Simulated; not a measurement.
# CsBr with random displacements of 0.04 Å: spectral function in the small cell's zone

Wanted: the spectral function A(k,E) of CsBr with random displacements of 0.04 Å along the parent's path. Spin–orbit coupling is left out of the bands unless a step names it.

Calculated with an electronic-structure code; DFT, LDA, plane-wave PAW, default files, scalar-relativistic.

### 1. Starting point

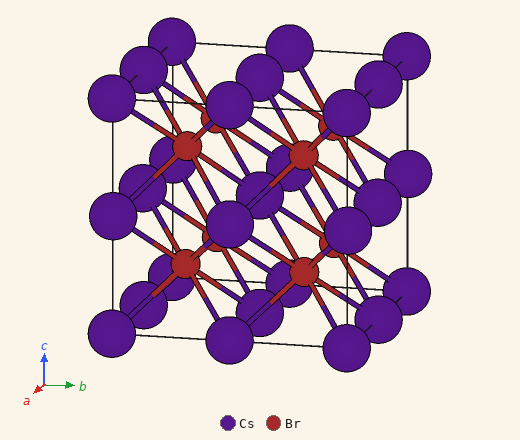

The cell as given, slightly off an axis (caesium purple, bromine red). Some periodic images of atoms are drawn too.

Coordinates:

```cif
data_structure
_symmetry_space_group_name_H-M 'P 1'
_symmetry_Int_Tables_number 1
_cell_length_a 8.5720
_cell_length_b 8.5720
_cell_length_c 8.5720
_cell_angle_alpha 90.000
_cell_angle_beta 90.000
_cell_angle_gamma 90.000
_cell_volume 629.86
loop_
_atom_site_label
_atom_site_type_symbol
_atom_site_fract_x
_atom_site_fract_y
_atom_site_fract_z
_atom_site_occupancy
Cs1 Cs 0.99784 0.99643 0.99933 1
Cs2 Cs 0.00113 0.00306 0.50030 1
Cs3 Cs 0.99851 0.49789 0.00202 1
Cs4 Cs 0.00440 0.50073 0.49668 1
Cs5 Cs 0.49742 0.00431 0.00055 1
Cs6 Cs 0.49533 0.99977 0.49687 1
Cs7 Cs 0.49830 0.49869 0.99808 1
Cs8 Cs 0.50149 0.49983 0.49841 1
Br9 Br 0.25110 0.25224 0.24557 1
Br10 Br 0.24931 0.24736 0.74953 1
Br11 Br 0.24653 0.75006 0.24990 1
Br12 Br 0.24918 0.74718 0.74893 1
Br13 Br 0.74706 0.24635 0.25061 1
Br14 Br 0.74701 0.25315 0.75193 1
Br15 Br 0.74462 0.75073 0.24703 1
Br16 Br 0.75009 0.75012 0.74464 1
```

### 2. Unfolding onto the small cell

The supercell folds the bands of 8 small cells together. Projecting each state on the small cell's wave vectors undoes that and gives the initial-state part of what angle-resolved photoemission maps, without matrix elements.

Input file input.yaml:

```yaml
crystal:
  lattice:
    - [8.572, 0.0, 0.0]
    - [0.0, 8.572, 0.0]
    - [0.0, 0.0, 8.572]
  atoms:
    - { symbol: Cs, position: [0.9978394992, 0.9964320158, 0.9993308836] }
    - { symbol: Cs, position: [0.0011327306, 0.0030606476, 0.5002955624] }
    - { symbol: Cs, position: [0.9985111009, 0.4978857063, 0.0020172122] }
    - { symbol: Cs, position: [0.0044043044, 0.5007348723, 0.4966772625] }
    - { symbol: Cs, position: [0.497418317, 0.0043106461, 0.00054659] }
    - { symbol: Cs, position: [0.495333418, 0.9997745123, 0.4968661277] }
    - { symbol: Cs, position: [0.4983046213, 0.4986852529, 0.998078247] }
    - { symbol: Cs, position: [0.5014908689, 0.4998300387, 0.4984120005] }
    - { symbol: Br, position: [0.2511036141, 0.2522357311, 0.2455734952] }
    - { symbol: Br, position: [0.2493083378, 0.2473577473, 0.7495334988] }
    - { symbol: Br, position: [0.246526149, 0.7500557424, 0.2498979312] }
    - { symbol: Br, position: [0.2491800771, 0.7471767585, 0.7489326151] }
    - { symbol: Br, position: [0.7470598272, 0.2463489028, 0.2506056001] }
    - { symbol: Br, position: [0.7470112763, 0.2531529201, 0.7519305743] }
    - { symbol: Br, position: [0.7446176388, 0.7507331483, 0.2470318414] }
    - { symbol: Br, position: [0.7500890602, 0.7501175499, 0.7446429283] }
kpoints:
  mp_grid: { grid: [4, 4, 4] }
scf:
  occupations: { method: fermi_dirac, width: 0.02 }
  n_extra_bands: 31
hamiltonian:
  xc: lda
  pseudopotentials: { kind: paw }
output:
  forces: true
  stress: true
  dos:
    projected: true
    de: 0.05
    e_range: [-30, 12]
    method: { smearing: { sigma: 0.1, scheme: gaussian } }
  eigenstates:
    kpoints:
      - [0.0, 0.0, 0.0]
      - [0.0, 0.16666667, 0.0]
      - [0.0, 0.33333333, 0.0]
      - [0.0, 0.5, 0.0]
      - [0.0, -0.33333333, 0.0]
      - [0.0, -0.16666667, 0.0]
      # [... 31 more points ...]
      - [0.0, 0.0, 0.33333333]
      - [0.0, 0.0, 0.16666667]
    e_range: [-9.0, 7.0]
    unfold: { supercell_matrix: [[2, 0, 0], [0, 2, 0], [0, 0, 2]] }
```

Run with:

```console
dft run input.yaml --threads 4 --pin off --max-ram 10240MiB --backend cpu --events-out ev --progress --plain --runs-dir out
```

Numbers of over 12 decimals in the logs are rounded to 6 here.

The log of the run:

```text
scf.n_extra_bands = 31 over 64 filled bands (N_el = 128.0): the run solves 95 bands
Engine: dft, x86_64-unknown-linux-gnu
Pseudopotentials: kind: paw
Pseudopotential: Cs, paw, valence charge 9, recommended cutoff 420 eV (normal), Cs.paw
Pseudopotential: Br, paw, valence charge 7, recommended cutoff 420 eV (normal), Br.paw
Functional definition: SPW92
  exchange = slater_x
  correlation = pw_c
Crystal: 16 atoms, lattice volume = 629.864 Å³
Basis set: ecut = 420 eV, 12293 PW (Γ)
Bands: 95, of which v1, the nominal top of the filled ones, is band 64 counted from 1 (63 counted from 0)
Symmetry: 1 space group operations
Space group: P1 (ITA 1), of the structure as read, at distance tolerance 8.6e-5 Å
k-points: 36 of 64 (time reversal used)
Non-local potential: Cs, projectors of the file, l = 0: 3, l = 1: 2, l = 2: 2, l = 3: 2
Non-local potential: Br, projectors of the file, l = 0: 2, l = 1: 2, l = 2: 2
PAW form: soft (Blöchl's): semilocal exchange-correlation on the pseudo side does not see the compensation charge
PAW frozen core: Cs, regenerated for the run's functional, and the local potential with it (the file was generated under x = pbe(κ = 0.804, μ = 0.219515), c = pbe(β = 0.066725))
PAW frozen core: Br, regenerated for the run's functional, and the local potential with it (the file was generated under x = pbe(κ = 0.804, μ = 0.219515), c = pbe(β = 0.066725))
PAW one-centre angular grid: Cs, 194 points (default); XC on 64 Gauss nodes
PAW one-centre angular grid: Br, 110 points (default); XC on 64 Gauss nodes
Initial density: superposition of atomic densities (neutral atoms: chi_scale 0, normalization atom), corrected by the library's trained network
Initial wavefunctions: pseudopotential atomic-orbital guess
Functional: x = slater, c = lda
SCF iter   1: F=—  HF=-65618.708228 eV  |F-HF|=—  |Δ(HF+E_count)|=         —  Δρ=3.78e-3  dr2=6.96e-2  ethr=1.77e-3  ⟨swp⟩=13.6  Hψ=22339  notcnv=0  defer=202
preconditioner: auto → Resta (q_TF=auto, 2.092 Å⁻¹)  ε∞=2.9  [insulator: Δε(μ)=4.082 eV  Ē_g=11.471 eV  σ=0.020 eV  W_gap=1.00  n_scr=92 (ndim 8)  ℏωp=15.7 eV  f_vac=0.000  D(μ)=0.00/eV (n_scr^D=0)  ε∞_Penn≈2.9]
SCF iter   2: F=—  HF=-65618.697574 eV  |F-HF|=—  |Δ(HF+E_count)|=   1.07e-2  Δρ=2.10e-3  dr2=2.18e-2  ethr=5.43e-5  ⟨swp⟩=2.3  Hψ=5482  notcnv=0  defer=691
SCF iter   3: F=—  HF=-65618.694546 eV  |F-HF|=—  |Δ(HF+E_count)|=   3.03e-3  Δρ=1.75e-4  dr2=2.02e-4  ethr=1.70e-5  ⟨swp⟩=2.4  Hψ=4373  notcnv=0  defer=795
SCF iter   4: F=—  HF=-65618.694633 eV  |F-HF|=—  |Δ(HF+E_count)|=   8.66e-5  Δρ=4.00e-5  dr2=1.72e-5  ethr=1.58e-7  ⟨swp⟩=2.2  Hψ=4837  notcnv=0  defer=795
SCF iter   5: F=—  HF=-65618.694456 eV  |F-HF|=—  |Δ(HF+E_count)|=   1.77e-4  Δρ=1.19e-5  dr2=8.91e-7  ethr=1.34e-8  ⟨swp⟩=2.0  Hψ=4591  notcnv=0  defer=795
SCF iter   6: F=-65618.694457 eV  HF=-65618.694457 eV  |F-HF|=1.00e-8  |Δ(HF+E_count)|=   1.54e-7  Δρ=2.13e-6  dr2=3.13e-8  ethr=7.81e-11  ⟨swp⟩=20.2  Hψ=22437  notcnv=0
SCF 1 converged in 6 iterations: F = -65618.694457 eV  dr2 = 3.13e-8
  greatest PAW one-centre occupation: 0.928 electrons in one spin orbital (limit 2), on the Cs atom at site 6 (counted from 0), in its partial waves of l = 0
NSCF: frozen V_eff on 39 k-points
SCF converged after 6 iterations
Free energy (F): -65618.694457 eV
Harris-Foulkes:  -65618.694457 eV  (|F-HF|=1.00e-8)
Internal energy: -65618.694457 eV  (E = F + TS)
E sigma→0 (E₀):  -65618.694457 eV
Fermi energy:    4.895855 eV
--- Per-component energies (eV) ---
  E_band       = -493.815624
  E_kinetic    = 2215.472140
  E_local      = -3339.947579  (includes V_loc(G=0)·N_el)
  E_nonlocal   = 833.733864
  E_hartree    = 970.330432
  E_xc         = -3479.604370
  E_vxc        = -1861.373406  (∫ρ·V_xc dr)
  E_paw        = -56508.489411  (= ΣΔE_a)
  E_vpaw       = -282.359760  (= ΣTr[D̂ρ^β])
  E_aug_tail   = -0.000011  (compensation charges beyond the density's cutoff)
  E_ewald      = -6314.006063
  E_core_change = 3.816540  (= ΣΔE_core)
  E_smearing   = -0.000000  (= −TS)
  E_closure    = -0.000000  (closes the sum)
  Σ components = -65618.694457   (vs F -65618.694457, Δ=0.00e0)
--- Forces (eV/Å), atoms counted from 1 ---
  atom   1  Cs    -0.01175786     0.00694173    -0.01117941
  atom   2  Cs    -0.04268250    -0.02269452    -0.00078342
  atom   3  Cs    -0.01791402     0.00999170    -0.03860114
  atom   4  Cs    -0.04797300     0.00487969     0.03246439
  atom   5  Cs     0.01544214    -0.05051755    -0.03277266
  atom   6  Cs     0.03704910    -0.01120208     0.02993806
  atom   7  Cs     0.01013058     0.03797946    -0.00689346
  atom   8  Cs     0.00643198     0.00436847     0.00818856
  atom   9  Br    -0.02898141    -0.01837667     0.03081156
  atom  10  Br    -0.01696395     0.01722230    -0.01477085
  atom  11  Br     0.00641961     0.01040101    -0.00895642
  atom  12  Br    -0.00148066     0.01369041     0.00658079
  atom  13  Br     0.03251177     0.02973259     0.00046103
  atom  14  Br     0.02611988    -0.02734180    -0.02314346
  atom  15  Br     0.03326864    -0.01627052     0.00517231
  atom  16  Br     0.00032077     0.01118430     0.02344616
  max |Σ_I F_I| component: 5.89e-5 eV/Å
--- Stress (GPa, compression-positive) ---
       -1.666315       0.000953       0.000338
        0.000953      -1.665395       0.000902
        0.000338       0.000902      -1.665799
  P = ⅓ Tr σ = -1.6658 GPa (-16.658 kbar)
--- Band table (eV; the first three rows and the last of 36) ---
  k-point 0: bands = [... 60 lower, 2.7996, 2.8048, 2.8066, 2.8071, 6.9361, 7.4976, 7.4979, 7.8047, ... 27 higher]
  k-point 1: bands = [... 60 lower, 2.7648, 2.7678, 2.7753, 2.7792, 7.3407, 7.5981, 7.8528, 7.9916, ... 27 higher]
  k-point 2: bands = [... 60 lower, 2.6939, 2.6979, 2.7225, 2.7337, 7.8724, 7.8972, 8.2817, 8.2878, ... 27 higher]
  k-point 35: bands = [... 60 lower, 2.2753, 2.2864, 2.2919, 2.2973, 9.4300, 9.4535, 9.4552, 9.4627, ... 27 higher]
```

Run time: 100 s. Hardware: 4 threads of INTEL XEON PLATINUM 8581C at 2.10GHz (Emerald Rapids), shared host; peak memory 3.1 GiB; 6.4 min of CPU time.

The column dr2 measures how far the density is from self-consistency, as an energy; F and HF (Harris–Foulkes) agree once it is small.

This step gave:

* free energy: -65618.6945 eV
* Fermi energy: 4.896 eV
* symmetry operations: 1
* pressure: -1.666 GPa
* gap on the k-mesh: 4.129 eV
* zero of energy: valence-band maximum
* share of occupied states in no projected shell: 0.0054 of the occupied states in the window

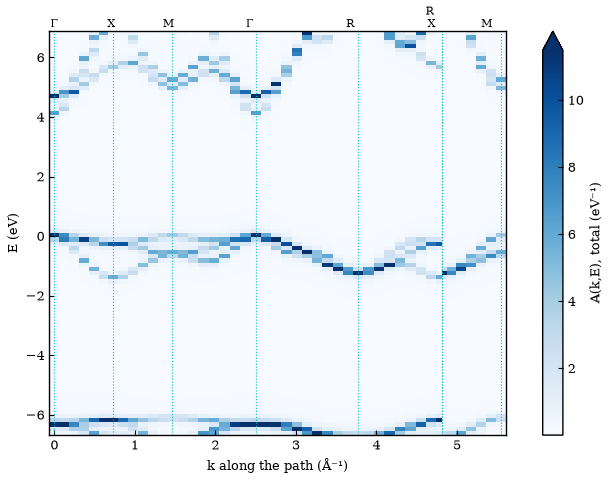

A(k,E), total over k along the path and E. Zero: valence-band maximum.

Peaks of A(k,E) at the labelled points: for each region the eleven nearest the zero at most, each over 6 % of that point's highest, and the highest may be left out; weight and spread sum the levels within three half widths or 0.3 eV, so near peaks share levels. Peaks of the spectral function:

```csv
point,weight on,E (eV),A (1/eV),weight near the peak,rms spread of levels (eV)
Γ,total,-6.31,18.46,2.985,0.014
Γ,total,-0.01,18.21,2.989,0.025
Γ,total,4.13,6.445,0.996,0
Γ,total,4.69,12.73,1.994,0
X,total,-6.19,12.56,1.994,0.011
X,total,-1.39,6.213,1,0.01
X,total,-0.23,12.36,1.995,0.028
X,total,5.71,6.188,0.997,0
M,total,-6.11,6.102,1.004,0.016
M,total,-0.59,12.72,1.99,0.001
M,total,-0.01,6.285,1.005,0.033
M,total,5.01,6.327,1.995,0.137
M,total,5.27,6.516,1.995,0.137
R,total,-1.23,18.94,2.985,0.007
```

Edge weights, by row:

| state (among the solved points) | E (eV) | k1 | k2 | k3 | weight |
| --- | --- | --- | --- | --- | --- |
| valence top | 0 | 0 | 0 | 0 | 0.661 |
| valence top | 0 | 0.5 | 0 | 0.5 | 0.173 |
| valence top | 0 | 0 | 0.5 | 0.5 | 0.122 |
| valence top | 0 | 0 | 0 | 0.5 | 0.014 |
| conduction bottom | 4.129 | 0 | 0 | 0 | 0.996 |

The DOS has structure finer than the step of the table below, so its rows give means over 2 eV, whole bins alone (the curve runs from -21.6 to 6.91 eV). Peaks (eV: height): total -19.7: 74.5, -12.4: 66.3, -6.8: 72.1, -6.3: 72.4; Cs 5p -6.8: 69.3, -6.3: 71.3; Br 4p -0.8: 44.8, -0.2: 62.3; Br 4s -12.4: 61.8; Cs 6s -12.4: 4.02, -0.9: 2.30, 5.6: 6.40, 6.3: 5.45.

* holds the states left over by the projection beside any projected weight of its own. Table of DOS by E, zero at the valence-band maximum; means over each step; values in states/eV/cell:

```csv
E (eV),total,Cs 5p,Br 4p,Br 4s,Cs 6s,Cs 6p*,Cs 5s
-20,8.00,0.00209,0.0270,0.00107,0.238,0,7.73
-18,0,0,0,0,0,0,0
-16,0,0,0,0,0,0,0
-14,0,0,0,0,0,0,0
-12,8.00,0.0552,0.00388,7.46,0.480,0,0
-10,0,0,0,0,0,0,0
-8,0.182,0.174,0.00760,5.2e-4,2.1e-4,9.8e-5,0
-6,23.8,23.1,0.402,0.0998,0.153,0.0151,0
-4,0,0,0,0,0,0,0
-2,2.60,0,2.30,0.00552,0.208,0.0865,0
0,21.4,0,20.3,0.0271,0.385,0.724,0
2,0,0,0,0,0,0,0
4,0.587,0,0.0145,0.0592,0.225,0.288,0
```

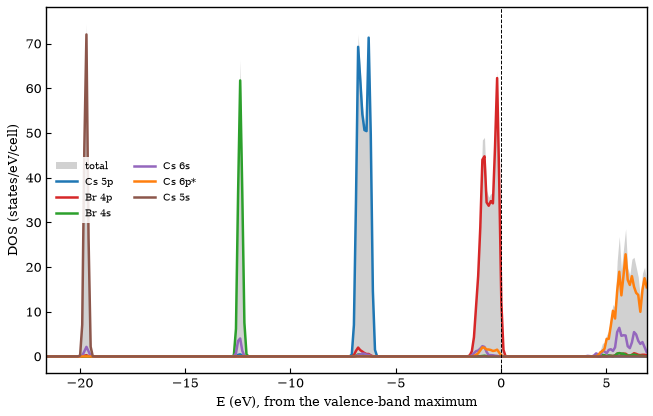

DOS, plotted against E.

This run's widths, added to any smearing of the DOS itself: Gaussian 0.15 eV, Lorentzian 0.1 eV plus 0.03 an eV of depth. Intensity against binding energy, zero at the valence-band maximum; values in % of the maximum within 13 eV:

```
binding energy (eV)  21.2 eV  40.8 eV  900 eV  1486.7 eV  8047.8 eV
                0.0     35.0     28.7    41.6       34.1       14.5
                2.5    0.745    0.676   0.876      0.783      0.567
                5.0     2.41     2.41    2.50       2.48       2.48
                7.5     6.48     6.50    6.64       6.63       6.67
               10.0    0.442    0.544    1.05       1.03       1.26
               12.5        -     7.82    43.1       41.3       57.4
               15.0        -    0.182   0.752      0.730       1.06
               17.5        -    0.167    1.10       1.09       1.86
               20.0        -     2.50    23.2       23.0       41.0
```

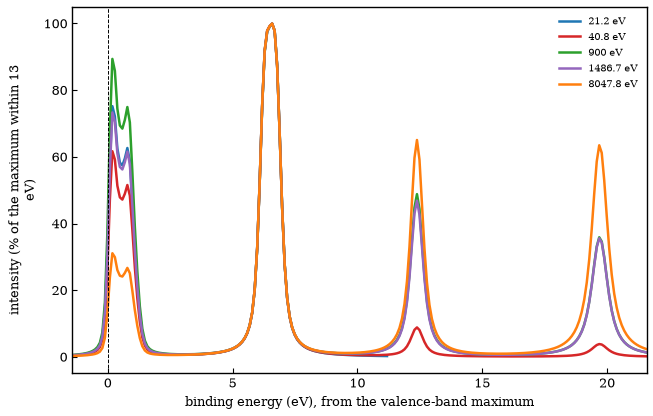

Intensity, plotted against binding energy.

Maxima picked by a test of local sharpness, so broad peaks and shoulders can be missing; peaks within 0.45 eV of a curve's cut are left out. Valence peaks, by row:

| photon energy (eV) | binding energy (eV) | height (% of the maximum within 13 eV) | main shell | its share (%) |
| --- | --- | --- | --- | --- |
| 21.2 | 6.611 | 100 | Cs 5p | 98.47 |
| 21.2 | 0.8113 | 62.92 | Br 4p | 99.68 |
| 21.2 | 0.2113 | 76.9 | Br 4p | 99.8 |
| 40.8 | 12.36 | 8.85 | Br 4s | 93.93 |
| 40.8 | 6.611 | 100 | Cs 5p | 98.59 |
| 40.8 | 0.8113 | 51.77 | Br 4p | 99.25 |
| 40.8 | 0.2113 | 63.08 | Br 4p | 99.67 |
| 900 | 19.71 | 36.08 | Cs 5s | 99.26 |
| 900 | 12.36 | 48.87 | Br 4s | 98.52 |
| 900 | 6.611 | 100 | Cs 5p | 97.35 |
| 900 | 0.8113 | 75.28 | Br 4p | 98.87 |
| 900 | 0.2113 | 91.41 | Br 4p | 99.63 |
| 1487 | 19.71 | 35.79 | Cs 5s | 99.31 |
| 1487 | 12.36 | 46.91 | Br 4s | 98.47 |
| 1487 | 6.611 | 100 | Cs 5p | 97.71 |
| 1487 | 0.8113 | 61.85 | Br 4p | 98.65 |
| 1487 | 0.2113 | 75 | Br 4p | 99.55 |
| 8048 | 19.71 | 63.83 | Cs 5s | 99.57 |
| 8048 | 12.36 | 65.13 | Br 4s | 98.61 |
| 8048 | 6.611 | 100 | Cs 5p | 98.22 |
| 8048 | 0.8113 | 26.83 | Br 4p | 95.66 |
| 8048 | 0.2113 | 31.81 | Br 4p | 98.75 |

The intensity has structure finer than the step of the table below, so its rows give means over 2 eV, whole bins alone (the curve runs from -21.6 to 1.41 eV). Peaks (eV: height): Br K-beta valence -0.5: 99.9; Br L3-N1 -12.4: 100.0.

Shapes are the site's partial DOS without matrix elements, which overweights lines from ligand s bands. The intensity by emission energy less the core level's binding energy, zero at the valence-band maximum; means over each step; values in % of the unpolarised maximum:

```
emission energy less the core level's binding energy (eV)  Br K-beta valence  Br L3-N1
                                                      -20              0.588      1.10
                                                      -18              0.672      2.03
                                                      -16              0.813      5.07
                                                      -14               1.07      27.9
                                                      -12               1.51      73.0
                                                      -10               2.32      12.6
                                                       -8               4.28      3.87
                                                       -6               7.46      2.50
                                                       -4               15.3      1.04
                                                       -2               54.5     0.804
                                                        0               83.0     0.717
```

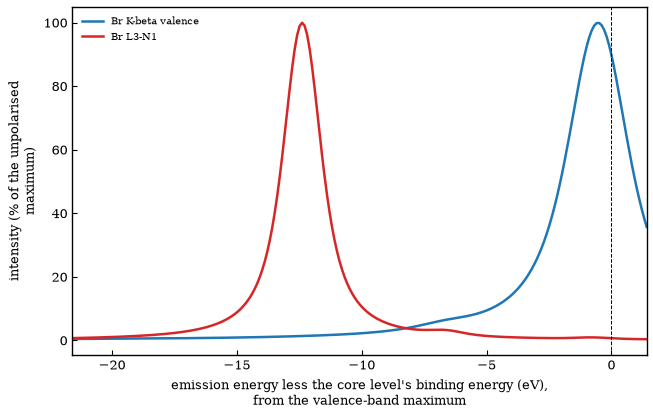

Intensity against emission energy less the core level's binding energy.

Shapes are the site's partial DOS without matrix elements, which overweights lines from ligand s bands. Emission peaks, by row:

```
             line  energy (eV)  height (%)
Br K-beta valence      -0.5113         100
         Br L3-N1       -12.36         100
```

Recipe: projected DOS times atomic cross section and asymmetry factor (linear light, 30° from the polarisation), occupied states only, Fermi edge at 300 K, a Lorentzian width of 0.1 eV growing by 0.03 eV per eV of binding energy, and a resolution of 0.15 eV. Curves are cut 10 eV under the photon energy, above any shell that the free atom's threshold puts out of reach, or at the lower edge of the window: 11.2 eV at 21.2 eV, 21.6 eV at 40.8 eV, 21.6 eV at 900 eV, 21.6 eV at 1486.7 eV and 21.6 eV at 8047.8 eV. A star in tables and legends marks shells that hold the states left over by the projection (0.5 % of the filled ones), a stand-in for orbitals that the files don't project on. Matrix elements of the solid and inelastic losses aren't modelled, nor non-dipole terms, which matter above 3 keV.

How the area divides among the shells (%):

```
shell  21.2 eV  40.8 eV  900 eV  1486.7 eV  8047.8 eV
Cs 5s      0.0      2.3    14.6       15.5       27.2
Cs 5p     57.3     58.1    37.0       39.8       39.3
Br 4s      0.0      4.0    15.0       15.4       21.1
Br 4p     42.7     35.4    33.1       29.1       12.0
```

States with weight above 0.08 nearest the zero at Γ of the zone, within the window kept, -6.9 to 6.9 eV (levels that the program groups as degenerate share a row):

```
E (eV)  weight, total
 -6.30           0.98
 -6.30           0.99
 -0.01           0.28
 -0.01           0.31
  0.00           0.90
  0.00           0.66
  0.00           0.74
  4.13           1.00
  4.69           1.00
  4.69           1.00
```

States with weight above 0.08 nearest the zero at X of the zone, within the window kept, -6.9 to 6.9 eV (levels that the program groups as degenerate share a row):

```csv
E (eV),"weight, total"
-1.40,0.11
-1.40,0.14
-1.40,0.75
-0.23,0.16
-0.23,0.41
-0.23,0.42
-0.22,0.47
-0.22,0.10
-0.22,0.41
5.72,0.40
```

States with weight above 0.08 nearest the zero at M of the zone, within the window kept, -6.9 to 6.9 eV (levels that the program groups as degenerate share a row):

```csv
E (eV),"weight, total"
-0.59,0.44
-0.59,0.27
-0.59,0.35
-0.59,0.39
-0.59,0.10
-0.59,0.44
-0.01,0.26
-0.01,0.49
0.00,0.19
5.00,0.36
```

States with weight above 0.08 nearest the zero at R of the zone, within the window kept, -6.9 to 6.9 eV (levels that the program groups as degenerate share a row):

```
E (eV)  weight, total
 -6.73           0.99
 -6.73           0.99
 -6.73           0.99
 -1.23           0.99
 -1.23           0.99
 -1.23           0.99
```

(Part 1 of 2 ends here.)

[Logs are printed without paths, hosts, clocks, repeated set-up lines and the standing remarks that a program may print on its own settings, such as how far it seeks lower states.]

[Hosts, paths, dates, database ids (printed as entryN), source tags and the programs' standing remarks are cut or masked in the printed files.]

[Maps of the electrostatic potential energy from the program leave out the sawtooth potential of an applied field or a dipole correction, so their vacuum need not be flat; work functions include it.]
